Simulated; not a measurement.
# Which axis? Three views of LaNbO₄

LaNbO₄ in the tetragonal space group I4₁/a; a = 5.327 Å and c = 11.315 Å. Cell and atoms were relaxed with LDA.

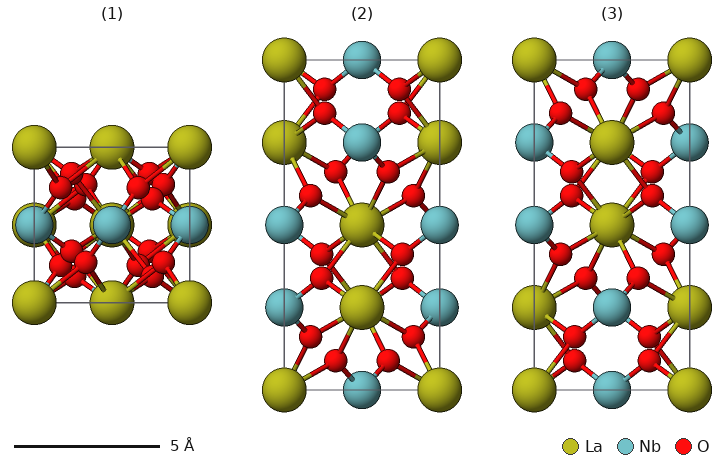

## Read from the plot

1. Which panel looks down c?

## Answers

1. Panel (1). Down c the outline of a tetragonal cell is a square, 5.33 Å on a side. The other two show rectangles of 5.33 by 11.31 Å.

Atoms that lie behind one another merge in such a view: the 39 balls drawn show at 31 places down a, 31 places down b and 25 places down c.

The run (cell relaxation, LDA, LaNbO4, 12 atoms, k-mesh 7×7×7, cutoff 420 eV) took 70 s on 4 threads of Intel Xeon Platinum 8259CL at 2.50GHz (Skylake/Cascade Lake), shared host.
